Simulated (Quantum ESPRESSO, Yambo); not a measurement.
# AlAs (F-43m): G0W0 with Yambo, start to end, part 3 of 3

Wanted: ground state, empty states, screening and self-energy for AlAs (F-43m).

Quantum ESPRESSO 7.5 and Yambo 5.3.0; PBE and many-body steps on it, plane waves. Known limits of the many-body steps: not at the basis limit; coarse k mesh.

So far. Step 3 (Bands along the symmetry lines): The gap is 1.339 eV, as in the run before at this level. Step 4 (Empty states on the mesh, 4×4×4 mesh, 462 bands): On this mesh the gap is 1.339 eV.

### 6. Screening and self-energy, 4×4×4 mesh, 462 bands, screening to 231.3 eV

G0W0 replaces the xc potential by the self-energy, built once from these orbitals. Only a window of levels is corrected, while the sums run over the empty bands that the input names.

This step: G0W0 on PBE with spin-orbit coupling, plane waves, norm-conserving pseudopotentials.

File gw4.in:

```
HF_and_locXC
gw0
dyson
ppa
em1d
rim_cut
RandQpts= 1000000
RandGvec= 1 RL
EXXRLvcs= 100 Ry
VXCRLvcs= 400 Ry
Chimod= "HARTREE"
% BndsRnXp
 1 | 462 |
%
NGsBlkXp= 17 Ry
% LongDrXp
 1 | 1 | 1 |
%
% GbndRnge
 1 | 462 |
%
DysSolver= "n"
ExtendOut
PPAPntXp= 27.21138 eV
% QPkrange
 1 | 1 | 23 | 30 |
 7 | 7 | 23 | 30 |
%
```

Run with:

```console
OMP_NUM_THREADS=1 mpirun -n 4 yambo -F gw4.in -J gw4 -C gw4 > gw4.log
```

The log of the run:

```text
 Yambo, version 5.3.0

 [02] CORE Variables Setup
 =========================

  [... cell, symmetries and grids as in the set-up ...]

  [02.05] Energies & Occupations
  ==============================

  [X] === General ===
  [X] Electronic Temperature                        :  0.000000  0.000000 [eV K]
  [X] Bosonic    Temperature                        :  0.000000  0.000000 [eV K]
  [X] Finite Temperature mode                       : no
  [X] El. density                                   :  0.57332E+24 [cm-3]
  [X] Fermi Level                                   :  7.099840 [eV]

  [X] === Gaps and Widths ===
  [X] Conduction Band Min                           :  1.339456 [eV]
  [X] Valence Band Max                              :  0.000000 [eV]
  [X] Filled Bands                                  :  26
  [X] Empty Bands                                   :    27   462
  [X] Direct Gap                                    :  1.954973 [eV]
  [X] Direct Gap localized at k                     :  1
  [X] Indirect Gap                                  :  1.339456 [eV]
  [X] Indirect Gap between kpts                     :   1   7
  [X] Last valence band width                       :  2.913118 [eV]
  [X] 1st conduction band width                     :  2.889495 [eV]

 [03] Transferred momenta grid and indexing
 ==========================================

 IBZ Q-points                                      :   8
 BZ  Q-points                                      :   64

 K/Q-points units:
 rlu = crystal or reduced units; cc = cartesian coordinates; iku = interal k-units

 Q [1]          [rlu]:  0.000000  0.000000  0.000000
 Q [2]          [rlu]:  0.81056E-17  0.81056E-17  0.25000
 Q [3]          [rlu]: -0.16211E-16 -0.16211E-16 -0.50000
 Q [4]          [rlu]: -0.97223E-17  0.25000      0.25000
 Q [5]          [rlu]:  0.15221E-16  0.25000      0.50000
 Q [6]          [rlu]: -0.71722E-16  0.25000     -0.25000
 Q [7]          [rlu]:  0.19445E-16 -0.50000     -0.50000
 Q [8]          [rlu]:  0.250000 -0.500000 -0.250000

 [04] Coloumb potential Random Integration (RIM)
 ===============================================

  [04.01] RIM initialization
  ==========================

  * Diagonal components only detected *

  8 x (sBL volume)        :  0.101316 [a.u.]
  sBZ random points       :  1000000
  Points outside the sBZ  :   7968281
  RL volume               :  0.810531 [a.u.]
  Integrated volume       :  0.813757 [a.u.]

  [04.02] RIM integrals
  =====================

  Gamma point sphere radius             :  0.084562 [a.u.]
  Points outside the sphere             :   800476
  [Int_sBZ(q=0) 1/q^2]*(Vol_sBZ)^(-1/3) =:  7.776341
                                 should be <:  7.795600

  Summary of Coulomb integrals for non-metallic bands |Q|[au] RIM/Bare

  Q [1] 0.100000E-4 0.997530 * Q [2] 0.254334 1.068862
  Q [4] 0.293679 1.067204 * Q [6] 0.415325 1.029264
  Q [5] 0.487012 1.022872 * Q [3] 0.508667 1.020326
  Q [7] 0.587358 1.017560 * Q [8] 0.656687 1.014592

 [05] Dipoles
 ============

  [05.01] Setup: observables and procedures
  =========================================

  [WARNING] [x,Vnl] slows the Dipoles computation. To neglect it rename the ns.kb_pp file

 [06] Dynamic Dielectric Matrix (PPA)
 ====================================

 [WR./gw4//ndb.pp]---------------------------------------------------------------
  Brillouin Zone Q/K grids (IBZ/BZ)                :    8   64    8   64
  RL vectors                                       :   6183 [WF]
  Coulomb cutoff potential                         : none
  Electronic Temperature                           :  0.000000 [K]
  Bosonic    Temperature                           :  0.000000 [K]
  PPA    diel. fun.  energies                      : Perdew, Burke & Ernzerhof(X)+Perdew, Burke & Ernzerhof(C)
  wavefunctions                                    : Perdew, Burke & Ernzerhof(X)+Perdew, Burke & Ernzerhof(C)
  Global Gauge                                     : length
  X matrix size                                    :   387
  X band range                                     :     1   462
  X e/h energy range                               : -1.000000 -1.000000 [eV]
  X Time ordering                                  : R
  X Hxc Kernel                                     : HARTREE
  X Drude frequency                                :  0.000000  0.000000
  X poles                                          :  100.0000 [o/o]
  RL vectors in the sum                            :   6183
  [r,Vnl] included                                 : yes
  Field direction                                  :  0.577350E-5  0.577350E-5  0.577350E-5
  BZ energy Double Grid                            : no
  BZ energy DbGd points                            : 0
  BZ Q point size factor                           : -1.000000
  X Optical Averaged directions                    : none

 [07] Local Exchange-Correlation + Non-Local Fock
 ================================================

 [VXC] Plane waves :   41151
 [EXS] Plane waves :   5161

 QP @ state[ 1 ] K range:  1  1
 QP @ state[ 1 ] b range:  23  30
 QP @ state[ 2 ] K range:   7   7
 QP @ state[ 2 ] b range:  23  30

 [xc] Functional : Perdew, Burke & Ernzerhof(X)+Perdew, Burke & Ernzerhof(C)
 [xc] LIBXC used to calculate xc functional
  PP Number of Atomic Species                      :  2
  NLCC RL compoments                               :   41151
  PP Number of Atomic Species                      :  2
  NLCC RL compoments                               :   41151

 [xc] E_xc :  -24.75797 [Ha]
      E_xc :  -49.51595 [Ry]

  Local XC kind (lXC) : Perdew, Burke & Ernzerhof(X)+Perdew, Burke & Ernzerhof(C)
  Non-Local XC kind (nlXC) : Hartree-Fock

  Corrections @ K [1] :  [eV]
 <23|nlXC|23> = -14.85152  0.58162E-18 <23|lXC|23> = -13.02101  0.37763E-15
 <24|nlXC|24> = -14.85139 -0.88434E-17 <24|lXC|24> = -13.02101 -0.94408E-16
 <25|nlXC|25> = -14.85148  0.69718E-17 <25|lXC|25> = -13.02101  0.000000
 <26|nlXC|26> = -14.85136  0.15381E-17 <26|lXC|26> = -13.02101 -0.11063E-15
 <27|nlXC|27> = -7.749282 -0.30714E-17 <27|lXC|27> = -11.86160 -0.18882E-15
 <28|nlXC|28> = -7.749282 -0.36433E-17 <28|lXC|28> = -11.86160  0.000000
 <29|nlXC|29> = -5.153899 -0.11313E-17 <29|lXC|29> = -9.571805 -0.59005E-16
 <30|nlXC|30> = -5.153899 -0.55323E-17 <30|lXC|30> = -9.571805  0.47204E-16

  Corrections @ K [7] :  [eV]
 <23|nlXC|23> = -14.45043  0.66758E-17 <23|lXC|23> = -11.65572 -0.14161E-15
 <24|nlXC|24> = -14.45046  0.10311E-16 <24|lXC|24> = -11.65572  0.47204E-16
 <25|nlXC|25> = -14.30114 -0.52743E-17 <25|lXC|25> = -11.56787  0.23602E-16
 <26|nlXC|26> = -14.30114  0.15222E-17 <26|lXC|26> = -11.56787  0.000000
 <27|nlXC|27> = -4.805021 -0.18343E-17 <27|lXC|27> = -8.425846 -0.59005E-16
 <28|nlXC|28> = -4.805021 -0.71898E-18 <28|lXC|28> = -8.425846  0.000000
 <29|nlXC|29> = -5.313356  0.15575E-17 <29|lXC|29> = -9.143345  0.94408E-16
 <30|nlXC|30> = -5.313348 -0.21555E-17 <30|lXC|30> = -9.143345  0.29503E-17

 [08] Dyson equation: Newton solver
 ==================================

  [08.01] G0W0 (W PPA)
  ====================

  [  GW  ] Bands range     :     1   462
  [GW/PPA] G damping       :  0.100000 [eV]

  QP @ state[ 1 ] K range:  1  1
  QP @ state[ 1 ] b range:  23  30
  QP @ state[ 2 ] K range:   7   7
  QP @ state[ 2 ] b range:  23  30

   Sc/G bands                                       :     1   462
   Sc/G damping                                     :  0.100000 ev
   Sc bands terminator                              : no
   Sx RL components                                 :   5161

   QP @ state[ 1 ] K range                          :  1  1
   QP @ state[ 1 ] b range                          :  23  30
   QP @ state[ 2 ] K range                          :   7   7
   QP @ state[ 2 ] b range                          :  23  30
   GF energies kind                                 : Perdew, Burke & Ernzerhof(X)+Perdew, Burke & Ernzerhof(C)
   GF WF`s kind                                     : Perdew, Burke & Ernzerhof(X)+Perdew, Burke & Ernzerhof(C)
   Xs energies kind                                 : Perdew, Burke & Ernzerhof(X)+Perdew, Burke & Ernzerhof(C)
   Xs WF`s kind                                     : Perdew, Burke & Ernzerhof(X)+Perdew, Burke & Ernzerhof(C)

 [11] Game Over & Game summary
```

Hardware: 4 MPI ranks of Arm Neoverse V1, shared host.

This step gave:

```yaml
g0w0_gap_on_the_points_computed: 1.949 eV
starting_gap_on_the_mesh: 1.339 eV
k_of_the_valence_top: 0, 0, 0
k_of_the_conduction_bottom: 0, -0.5, -0.5
least_direct_g0w0_gap_on_the_computed_points: 2.750 eV
z_at_the_valence_top: 0.7878
z_at_the_conduction_bottom: 0.8043
```

The gap on the mesh goes from 1.34 eV to 1.95 eV, a correction of +0.61 eV.

Limits: finite bands, cutoff and mesh; coarse k mesh. v1 is the top filled band, c1 the lowest empty one. The levels before and after the correction (eV, zero at the valence-band top of each column):

```tsv
	conduction bottom	valence top
Kohn-Sham	1.34	0.00
G0W0	1.95	0.00
```

```tsv
	level	energy (eV)
Kohn-Sham	Γ v3-v1	0.000
Kohn-Sham	Γ c1-c2	1.955
Kohn-Sham	Γ c3	4.171
Kohn-Sham	(0 -0.5 -0.5) v3	-2.335
Kohn-Sham	(0 -0.5 -0.5) v2-v1	-2.210
Kohn-Sham	(0 -0.5 -0.5) c1-c2	1.339
Kohn-Sham	(0 -0.5 -0.5) c3	2.202
G0W0	Γ v3-v1	0.000
G0W0	Γ c1-c2	2.750
G0W0	Γ c3	4.923
G0W0	(0 -0.5 -0.5) v3	-2.496
G0W0	(0 -0.5 -0.5) v2-v1	-2.374
G0W0	(0 -0.5 -0.5) c1-c2	1.949
G0W0	(0 -0.5 -0.5) c3	2.927
```

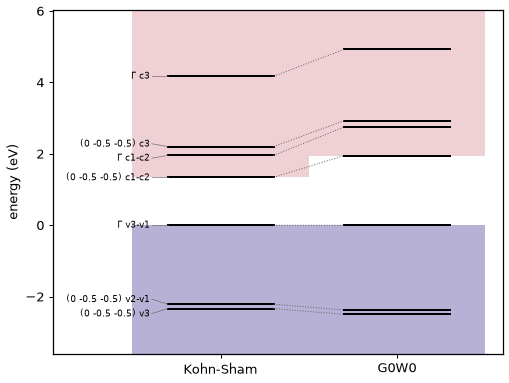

Levels before and after the correction. Shaded: valence and conduction bands.

### 7. Where the time went

Times are wall times on the hardware named with each run, good to a factor of about two.

```tsv
step	time	memory (GiB)
ground state	33 s	0.59
bands along the symmetry lines	32 s	0.41
empty states on the mesh	2.9 min	1.9
```

### 8. Results

| Property | Result |
| --- | --- |
| PBE gap | 1.34 eV, indirect |
| G0W0 gap on the mesh | 1.95 eV |
| GW settings | 4×4×4 mesh, 462 bands, screening to 231.3 eV, Godby-Needs plasmon pole |
| known limits | not at the basis limit; coarse k mesh |

G0W0 moves the gap on the mesh from 1.34 eV to 1.95 eV (+0.61 eV), with Z of 0.79 and 0.80 at the edges. Only 2 of the mesh's irreducible points were corrected, so a valley elsewhere could overtake. The dearest step here is «screening and self-energy». Against experiment, by G0W0@PBE: the direct gap of 2.75 eV lies −0.27 eV from the measured 3.018 eV (direct, 300 K, quoted 2023). An exciton line or allowed optical edge lies below the quasiparticle gap by the binding energy; a forbidden edge can push the onset above it. The calculation has static nuclei and no excitons; a measured gap holds zero-point and thermal motion, which mostly lowers it. Bands and cutoff are finite, so the gap is not at the basis limit. The miss can reach some tenths of an eV and take either sign; the mesh is an error of its own. In the G0W0 run levels were corrected at 2 k points alone, so a gap called «on the mesh» is the least over those, and an edge elsewhere would be missed. The 4×4×4 mesh is coarse for this cell, which bears on the long-range parts of exchange and screening.

[Paths, hosts, dates, memory and timing lines, banners, echoed tables and standing remarks are left out of the program output.]

[Logs are printed without paths, hosts, clocks, repeated set-up lines and the standing remarks that a program may print on its own settings, such as how far it seeks lower states.]

[Runs of the session that timed out or met a known fault of the program may be left out.]

[Hosts, paths, dates, database ids (printed as entryN), source tags and the programs' standing remarks are cut or masked in the printed files.]
